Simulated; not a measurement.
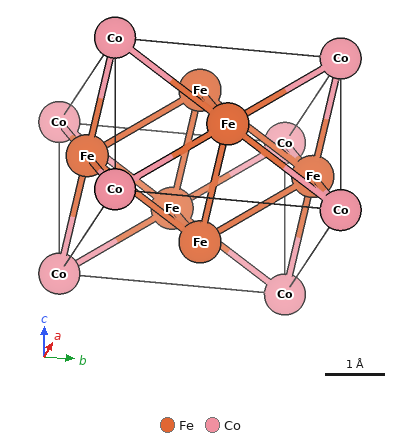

Figure 1. The input geometry (ball-and-stick view of the cell of the calculation, seen at an oblique angle). An atom can appear more than once, as a periodic image.

# Run report: Fe3Co, single-point calculation

Fe3Co (P4/mmm, 4 atoms in the cell), computed with DFT PBEsol, scalar-relativistic, plane waves, PAW, spin-polarised.

The structure derives from a Materials Project entry. Figures and captions count atoms from 1; the log counts them from 0 in places.

## The input
```yaml
crystal:
  lattice:
    - [3.967371161, 0.0, 0.0]
    - [0.0, 3.967371161, 0.0]
    - [0.0, 0.0, 2.7911187597]
  atoms:
    - { symbol: Fe, position: [0.5, 0.5, 0.0], spin: 2.48 }
    - { symbol: Fe, position: [0.5, 0.0, 0.5], spin: 2.8 }
    - { symbol: Fe, position: [0.0, 0.5, 0.5], spin: 2.8 }
    - { symbol: Co, position: [0.0, 0.0, 0.0], spin: 1.97 }
basis:
  ecutwfc: 420
kpoints:
  mp_grid: { grid: [8, 8, 12] }
hamiltonian:
  xc: pbesol
scf:
  occupations: { method: gaussian, width: 0.15 }
output:
  forces: true
  stress: true
  eigenvalues: true
  populations: true
magnetization:
  spin_polarized: true
```

Launch command:
```bash
dft run input.yaml --threads 2 --pin off --max-ram 5120MiB --backend cpu --events-out ev --progress --plain --runs-dir out
```

## What the program printed
```
Engine: dft, x86_64-unknown-linux-gnu
Pseudopotentials: kind: paw
Pseudopotential: Fe, paw, valence charge 16, recommended cutoff 420 eV (normal), Fe.paw
Pseudopotential: Co, paw, valence charge 17, recommended cutoff 420 eV (normal), Co.paw
Functional definition: PBEsol
  exchange = pbesol_x
  correlation = pbesol_c
Crystal: 4 atoms, lattice volume = 43.932 Å³
Basis set: ecut = 420 eV, 865 PW (Γ), exchange–correlation on 54×54×40 points (8 copies of the dense FFT grid, shifted against one another)
Bands: 46, of which v1, the nominal top of the filled ones, is band 33 counted from 1 (32 counted from 0)
Symmetry: 16 space group operations
Space group: P4/mmm (ITA 123), of the structure as read, at distance tolerance 3.5e-5 Å
Magnetic group: BNS 123.339 (UNI 999), of the structure as read, at distance tolerance 3.5e-5 Å
k-points: 105 of 768
Non-local potential: Fe, projectors of the file, l = 0: 3, l = 1: 2, l = 2: 3, l = 3: 1
Non-local potential: Co, projectors of the file, l = 0: 3, l = 1: 2, l = 2: 3, l = 3: 1
PAW form: soft (Blöchl's): semilocal exchange-correlation on the pseudo side does not see the compensation charge
PAW frozen core: Fe, regenerated for the run's functional, and the local potential with it (the file was generated under x = pbe(κ = 0.804, μ = 0.2195149727645171), c = pbe(β = 0.06672455060314922))
PAW frozen core: Co, regenerated for the run's functional, and the local potential with it (the file was generated under x = pbe(κ = 0.804, μ = 0.2195149727645171), c = pbe(β = 0.06672455060314922))
PAW one-centre angular grid: Fe, 590 points (default); XC on 64 Gauss nodes
PAW one-centre angular grid: Co, 590 points (default); XC on 64 Gauss nodes
Initial density: superposition of atomic densities (chi_scale 0.1, normalization cell)
Starting moments: Σ|m| = 10.05 μB on 4 of 4 sites
Initial wavefunctions: pseudopotential atomic-orbital guess
Functional: x = pbesol(κ = 0.804, μ = 0.12345679012345678), c = pbesol(β = 0.046)
SCF iter   1: F=—  HF=-18439.818636 eV  |F-HF|=—  |Δ(HF+E_count)|=         —  Δρ=8.74e-2 (↑7.93e-2 ↓8.74e-2)  dr2=6.61e0  dr2_m=4.02e-1  M=8.718 μB ∫|m|=8.823 μB  β_m=0.30  ethr=3.10e-3  ⟨swp⟩=5.2  Hψ=30615  notcnv=0  defer=183
Mixer restart at iter 1: flushing history
preconditioner: auto → Kerker (q_TF=auto, 2.912 Å⁻¹)  [metal: Δε(μ)=0.003 eV  Ē_g=8.820 eV  σ=0.150 eV  W_gap=0.01  n_scr=18 (ndim 8)  ℏωp=32.2 eV  f_vac=0.000  D(μ)=3.24/eV (n_scr^D=38)]
spin=Collinear: Kerker preconditioning applied to the charge; magnetization (m = ρ↑ − ρ↓) channel mixes plain (no charge-response kernel on spin).
SCF iter   2: F=—  HF=-18437.538583 eV  |F-HF|=—  |Δ(HF+E_count)|=    2.28e0  Δρ=4.64e-2 (↑1.57e-2 ↓4.64e-2)  dr2=7.67e-1  dr2_m=2.43e-1  M=9.079 μB ∫|m|=9.255 μB  β_m=0.37  ethr=3.10e-3  ⟨swp⟩=2.5  Hψ=16744  notcnv=0  defer=947
SCF iter   3: F=—  HF=-18438.395307 eV  |F-HF|=—  |Δ(HF+E_count)|=   8.57e-1  Δρ=1.97e-2 (↑1.94e-2 ↓1.97e-2)  dr2=3.81e-2  dr2_m=1.30e-1  M=9.151 μB ∫|m|=9.417 μB  β_m=0.62  ethr=1.18e-3  ⟨swp⟩=2.0  Hψ=12117  notcnv=0  defer=946
SCF iter   4: F=—  HF=-18439.459977 eV  |F-HF|=—  |Δ(HF+E_count)|=    1.06e0  Δρ=1.58e-2 (↑1.58e-2 ↓1.31e-2)  dr2=1.68e-1  dr2_m=1.88e-2  M=9.052 μB ∫|m|=9.423 μB  β_m=0.68  ethr=5.86e-5  ⟨swp⟩=2.2  Hψ=18798  notcnv=0  defer=952
SCF iter   5: F=—  HF=-18439.596314 eV  |F-HF|=—  |Δ(HF+E_count)|=   1.36e-1  Δρ=1.20e-2 (↑1.20e-2 ↓3.43e-3)  dr2=6.13e-2  dr2_m=1.04e-2  M=9.038 μB ∫|m|=9.439 μB  β_m=0.69  ethr=5.86e-5  ⟨swp⟩=2.0  Hψ=19174  notcnv=0  defer=954
SCF iter   6: F=—  HF=-18439.629164 eV  |F-HF|=—  |Δ(HF+E_count)|=   3.28e-2  Δρ=1.70e-3 (↑1.70e-3 ↓1.22e-3)  dr2=1.40e-3  dr2_m=4.33e-4  M=8.978 μB ∫|m|=9.397 μB  β_m=0.85  ethr=5.86e-5  ⟨swp⟩=2.0  Hψ=16128  notcnv=0  defer=957
SCF iter   7: F=—  HF=-18439.630910 eV  |F-HF|=—  |Δ(HF+E_count)|=   1.75e-3  Δρ=1.30e-3 (↑1.30e-3 ↓1.20e-3)  dr2=1.66e-3  dr2_m=1.31e-4  M=8.979 μB ∫|m|=9.406 μB  β_m=0.84  ethr=2.15e-6  ⟨swp⟩=2.0  Hψ=16651  notcnv=0  defer=957
SCF iter   8: F=—  HF=-18439.630803 eV  |F-HF|=—  |Δ(HF+E_count)|=   1.07e-4  Δρ=6.75e-4 (↑5.82e-4 ↓6.75e-4)  dr2=5.41e-4  dr2_m=1.32e-5  M=8.975 μB ∫|m|=9.402 μB  β_m=0.77  ethr=2.15e-6  ⟨swp⟩=2.1  Hψ=13090  notcnv=0  defer=957
SCF iter   9: F=—  HF=-18439.630720 eV  |F-HF|=—  |Δ(HF+E_count)|=   8.28e-5  Δρ=3.76e-4 (↑3.76e-4 ↓2.53e-4)  dr2=1.08e-4  dr2_m=5.35e-6  M=8.974 μB ∫|m|=9.401 μB  β_m=0.76  ethr=8.32e-7  ⟨swp⟩=2.2  Hψ=13758  notcnv=0  defer=957
SCF iter  10: F=—  HF=-18439.630755 eV  |F-HF|=—  |Δ(HF+E_count)|=   3.54e-5  Δρ=1.96e-4 (↑8.50e-5 ↓1.96e-4)  dr2=1.85e-5  dr2_m=1.83e-6  M=8.972 μB ∫|m|=9.400 μB  β_m=0.88  ethr=1.66e-7  ⟨swp⟩=2.0  Hψ=12592  notcnv=0  defer=957
SCF iter  11: F=—  HF=-18439.630760 eV  |F-HF|=—  |Δ(HF+E_count)|=   4.74e-6  Δρ=7.06e-5 (↑7.06e-5 ↓4.40e-5)  dr2=2.96e-6  dr2_m=3.00e-7  M=8.971 μB ∫|m|=9.400 μB  β_m=0.93  ethr=2.85e-8  ⟨swp⟩=2.0  Hψ=16096  notcnv=0  defer=957
SCF iter  12: F=—  HF=-18439.630760 eV  |F-HF|=—  |Δ(HF+E_count)|=   1.90e-7  Δρ=3.27e-5 (↑3.27e-5 ↓1.63e-5)  dr2=6.95e-7  dr2_m=3.71e-8  M=8.972 μB ∫|m|=9.400 μB  β_m=0.87  ethr=4.56e-9  ⟨swp⟩=2.0  Hψ=14545  notcnv=0  defer=957
SCF iter  13: F=—  HF=-18439.630760 eV  |F-HF|=—  |Δ(HF+E_count)|=   9.45e-8  Δρ=1.19e-5 (↑1.03e-5 ↓1.19e-5)  dr2=1.39e-7  dr2_m=5.57e-9  M=8.972 μB ∫|m|=9.400 μB  β_m=0.78  ethr=1.07e-9  ⟨swp⟩=2.0  Hψ=12448  notcnv=0  defer=957
SCF iter  14: F=—  HF=-18439.630760 eV  |F-HF|=—  |Δ(HF+E_count)|=   1.12e-8  Δρ=1.19e-6 (↑7.32e-7 ↓1.19e-6)  dr2=6.33e-10  dr2_m=1.37e-10  M=8.972 μB ∫|m|=9.400 μB  β_m=0.83  ethr=2.14e-10  ⟨swp⟩=2.1  Hψ=12131  notcnv=0  defer=957
SCF iter  15: F=-18439.630760 eV  HF=-18439.630760 eV  |F-HF|=1.34e-9  |Δ(HF+E_count)|=  1.96e-10  Δρ=1.24e-6 (↑7.74e-7 ↓1.24e-6)  dr2=1.54e-9  dr2_m=6.83e-11  M=8.972 μB ∫|m|=9.400 μB  ethr=1.00e-12  ⟨swp⟩=6.2  Hψ=38741  notcnv=0
SCF 1 converged in 15 iterations: F = -18439.630760 eV  dr2 = 1.54e-9
  greatest PAW one-centre occupation: 1.002 electrons in one spin orbital (limit 2), on the Fe atom at site 1 (counted from 0), in its partial waves of l = 1
```

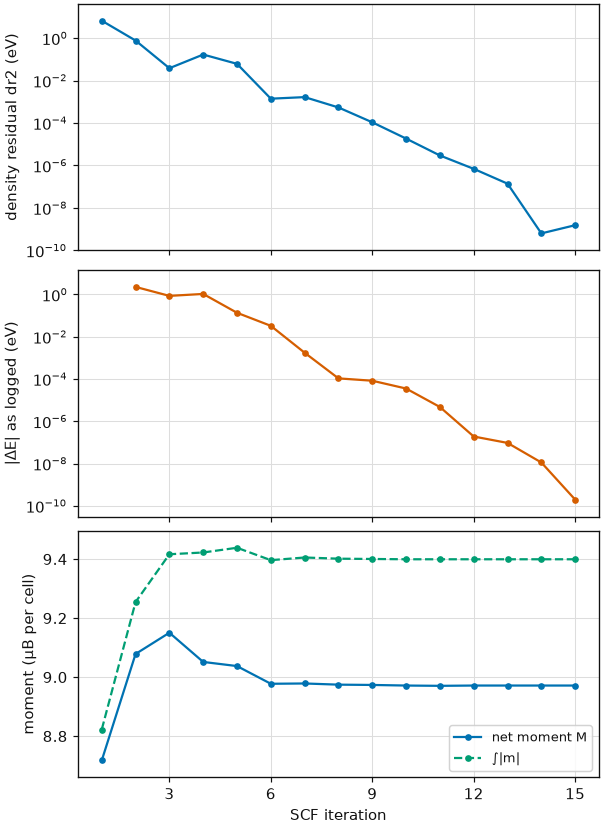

Figure 2. Convergence of the self-consistent field: density residual dr2, size of the energy change and magnetic moment against the SCF iteration. The residual falls unevenly and jumps up by a factor of two or more 2 times on the way down. The net moment goes from 8.7 to 9.0 μB per cell.

```
SCF converged after 15 iterations
Magnetization: 8.9717 μB (36.9859 up, 28.0141 down)
Absolute magnetization: 9.4008 μB (∫|ρ↑−ρ↓|, with the PAW one-centre terms)
Spin contamination: 0.1400 ħ² per cell (⟨S²⟩ above its minimum at these occupations)
Per-site moments (μB) at R_I (Å): [(2.25060221086924, 1.0004799920189364), (2.5401610773931504, 1.0004799920189364), (2.54016107739315, 1.0004799920189364), (1.78770687382515, 1.0004799920189364)]
Free energy (F): -18439.630760 eV
Harris-Foulkes:  -18439.630760 eV  (|F-HF|=1.34e-9)
Internal energy: -18439.602714 eV  (E = F + TS)
E sigma→0 (E₀):  -18439.616737 eV
Entropy (-TS):   -0.028046 eV (-7.011 meV/atom)
Fermi energy:    19.124252 eV
--- Per-component energies (eV) ---
  E_band       = -851.705521
  E_kinetic    = 1507.396758
  E_local      = -8925.811099  (includes V_loc(G=0)·N_el)
  E_nonlocal   = 1116.290960
  E_hartree    = 3745.136548
  E_xc         = -509.986741
  E_vxc        = -659.972555  (∫ρ·V_xc dr)
  E_paw        = -5488.107362  (= ΣΔE_a)
  E_vpaw       = -1379.886163  (= ΣTr[D̂ρ^β])
  E_aug_tail   = 0.002687  (compensation charges beyond the density's cutoff)
  E_ewald      = -9885.250490
  E_core_change = 0.726024  (= ΣΔE_core)
  E_smearing   = -0.028046  (= −TS)
  E_closure    = 0.000000  (closes the sum)
  Σ components = -18439.630760   (vs F -18439.630760, Δ=0.00e0)
--- Forces (eV/Å), atoms counted from 1 ---
  atom   1  Fe     0.00000000    -0.00000000     0.00000000
  atom   2  Fe     0.00000000     0.00000000     0.00000000
  atom   3  Fe     0.00000000    -0.00000000     0.00000000
  atom   4  Co    -0.00000000     0.00000000     0.00000000
  max |Σ_I F_I| component: 7.89e-29 eV/Å
--- Stress (GPa, compression-positive) ---
       -0.067384       0.000000       0.000000
        0.000000      -0.067384       0.000000
        0.000000       0.000000      -0.055546
  P = ⅓ Tr σ = -0.0634 GPa (-0.634 kbar)
--- Band table (eV; the first three rows and the last of 210) ---
  k-point 0 ↑: bands = ["-76.8688", "-69.0290", "-69.0096", "-68.5738", "-40.2608", "-40.2553", "-40.2553", "-35.2826", "-35.2826", "-35.1934", "-35.1934", "-35.1817", "-35.1429", "-34.6851", "-34.6851", "-34.6809", "10.0480", "13.6388", "13.7576", "13.8146", "13.8454", "15.2990", "15.2990", "16.3733", "16.4255", "16.4255", "17.4482", "17.5150", "17.7755", "17.9348", "17.9633", "18.0906", "18.7519", "18.7519", "18.9195", "19.1767", "19.1767", "19.3406", "19.3406", "26.1580", "26.2761", "28.7180", "28.7180", "28.9113", "34.6221", "34.7288"]
  k-point 1 ↑: bands = ["-76.8685", "-69.0282", "-69.0092", "-68.5738", "-40.2640", "-40.2546", "-40.2546", "-35.2802", "-35.2802", "-35.1902", "-35.1902", "-35.1852", "-35.1479", "-34.6899", "-34.6899", "-34.6880", "10.1967", "13.7336", "13.8613", "13.8781", "13.9156", "15.2838", "15.2838", "16.4142", "16.4219", "16.4219", "17.4674", "17.4743", "17.7907", "17.9375", "17.9877", "18.0669", "18.1505", "18.1505", "18.8114", "18.8114", "18.8752", "20.3124", "20.3124", "26.1772", "26.2945", "27.9075", "29.0018", "29.0018", "34.6616", "35.4277"]
  k-point 2 ↑: bands = ["-76.8678", "-69.0257", "-69.0080", "-68.5739", "-40.2726", "-40.2530", "-40.2530", "-35.2745", "-35.2745", "-35.1947", "-35.1803", "-35.1803", "-35.1617", "-34.7077", "-34.7036", "-34.7036", "10.6337", "13.9862", "14.0651", "14.1205", "14.1530", "15.2462", "15.2462", "16.4172", "16.4172", "16.5350", "17.3343", "17.3405", "17.3405", "17.5200", "17.8322", "17.9448", "18.0172", "18.0581", "18.4629", "18.4629", "18.7454", "21.5349", "21.5349", "25.8930", "26.2477", "26.3617", "29.8020", "29.8020", "34.7808", "34.7808"]
  k-point 104 ↓: bands = ["-74.6725", "-66.0357", "-66.0357", "-65.9355", "-38.1743", "-38.1183", "-38.1183", "-32.5524", "-32.4591", "-32.4591", "-32.3124", "-32.2447", "-32.2312", "-32.0630", "-32.0630", "-32.0227", "14.9611", "15.0324", "15.0324", "15.0866", "16.8719", "17.0741", "17.0741", "17.2665", "19.2510", "19.4285", "19.4285", "19.6053", "19.8132", "19.8355", "20.3570", "20.3570", "20.7440", "20.9294", "20.9294", "20.9706", "21.2550", "21.5935", "21.5935", "21.8813", "27.4681", "27.7839", "27.7839", "28.0042", "37.1857", "37.2638"]
--- Löwdin populations: 4 sites ---
  site symbol       q [e]    m [muB]
     0     Fe     15.8351     2.3039
     1     Fe     15.7614     2.5901
     2     Fe     15.7614     2.5901
     3     Co     16.7242     1.7599
  spilling = 0.014120 (of n_electrons = 65.000000)
```

## File populations.tsv
```
# site	symbol	l	j	q_up	q_dn
# orbitals = lowdin
# n_electrons = 65.000000
# spilling = 0.014120
0	Fe	0_3S	-	0.992321	0.992539
0	Fe	0_4S	-	0.446354	0.478493
0	Fe	1_3P	-	2.998216	2.997458
0	Fe	2_3D	-	4.632635	2.297118
1	Fe	0_3S	-	0.992547	0.992982
1	Fe	0_4S	-	0.447252	0.482942
1	Fe	1_3P	-	2.998360	2.997995
1	Fe	2_3D	-	4.737626	2.111730
2	Fe	0_3S	-	0.992547	0.992982
2	Fe	0_4S	-	0.447252	0.482942
2	Fe	1_3P	-	2.998360	2.997995
2	Fe	2_3D	-	4.737626	2.111730
3	Co	0_3S	-	0.992923	0.993041
3	Co	0_4S	-	0.443169	0.489878
3	Co	1_3P	-	2.998672	2.998104
3	Co	2_3D	-	4.807283	3.001161
```

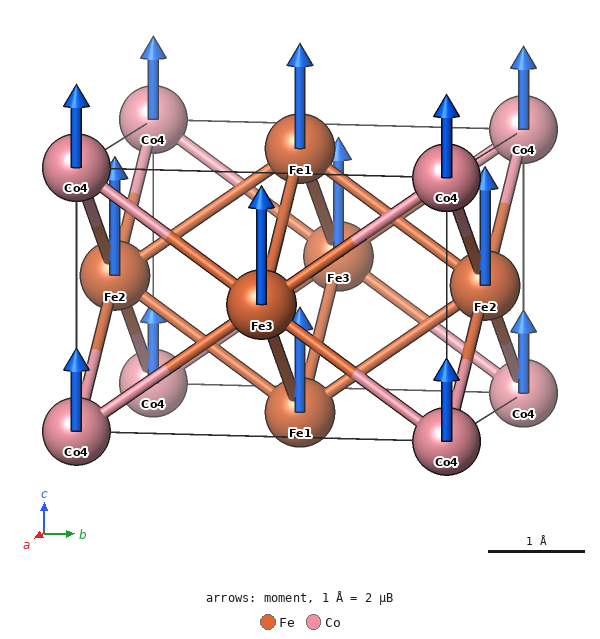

Figure 3. Magnetic moments of the sites as blue arrows (ball-and-stick view of the cell of the calculation, seen slightly off an axis; atoms are numbered from 1 in the order of the input); small moments hardly show. The run is collinear, so the axis drawn is arbitrary. Site moments: Fe2, Fe3 (2.54 μB); Fe1 (2.25 μB); Co4 (1.79 μB). They are counted near the atoms and needn't add up to the moment of the cell.

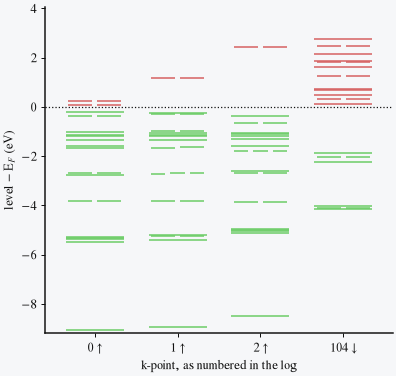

Figure 4. Kohn–Sham levels near the Fermi level (dotted) at the few k-points that the log prints; levels within 0.02 eV of each other stand side by side. The system is metallic on the full mesh.

## Results in brief

| quantity | value |
| --- | --- |
| outcome | converged |
| space group (tolerance 0.01 Å) | P4/mmm (123) |
| electrons treated | 65 |
| free energy | −18439.6308 eV |
| Fermi energy | 19.124 eV |
| gap on the k-point mesh | none (metallic) |
| net moment of the cell | 8.97 μB |
| integrated absolute moment | 9.40 μB |
| pressure | −0.06 GPa |
| largest force (length of the vector) | under 0.001 eV/Å |
| hardware | 2 threads of AMD EPYC (Zen 5), 16 GiB of memory available, shared host |
| wall time | 9.3 s (CPU time 18 s) |
| peak memory | 0.74 GiB |
